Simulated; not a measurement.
# Relaxation around Sr on the Li site in LiF

Sr on the Li site in LiF, a crystal with space group Fm3̄m: charge state −1, in a supercell of 54 atoms. The atoms were relaxed with PBEsol.

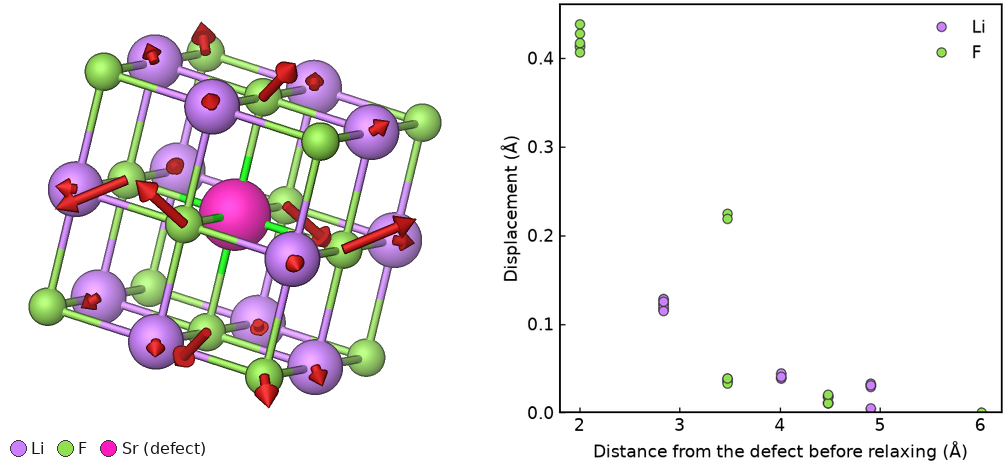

Left: the surroundings of the defect before relaxing, with arrows 3 times as long as the displacements. Right: how far each other atom moves.

The nearest neighbours of the Sr atom are six F. Their distance from it grows from 2.00 to 2.30 Å on average. The largest displacement of another atom is 0.44 Å; beyond 4.2 Å, half the shortest distance between a defect and its periodic image, no atom moves by more than 0.04 Å.

Run time: 38 s on 4 threads of Arm Neoverse V1, shared host (relaxation of atoms, PBEsol, SrLi26F27, 54 atoms, charge -1, k-mesh 1×1×1, cutoff 420 eV).
